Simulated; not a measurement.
# Band structure of TiS₂, by element

TiS₂, trigonal, space group P3̄m1 (No. 164), with a = 3.412 Å and c = 5.695 Å. Calculated with the PBE+U functional (a plane-wave cutoff of 420 eV and 12 × 12 × 6 k-points). The size of the dots shows how much of each state lies on each element, as shares of the weight projected on atoms.

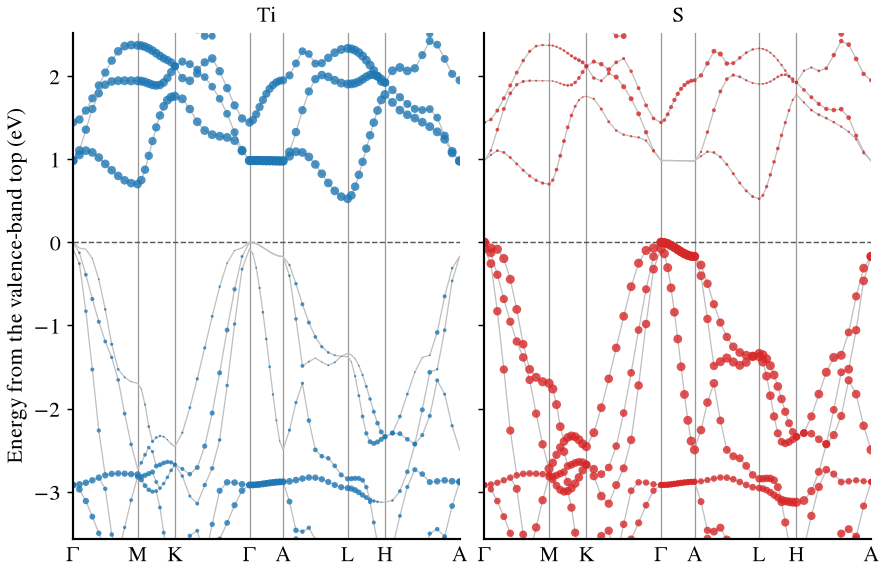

At the valence-band top, at Γ, nearly all of the weight lies on S. At the conduction-band bottom, at L, 91 % of the weight lies on Ti and 9 % on S. Along this path the valence-band top lies at Γ and the conduction-band bottom at L. The gap between them is 0.52 eV and indirect; the smallest vertical gap is 0.98 eV, at Γ.

The run (SCF, bands and DOS, PBE+U, TiS2, 3 atoms, k-mesh 12×12×6, cutoff 420 eV, dense mesh 18×18×8) took 17 s on 2 threads of Intel Xeon Platinum 8488C (Sapphire Rapids), shared host.
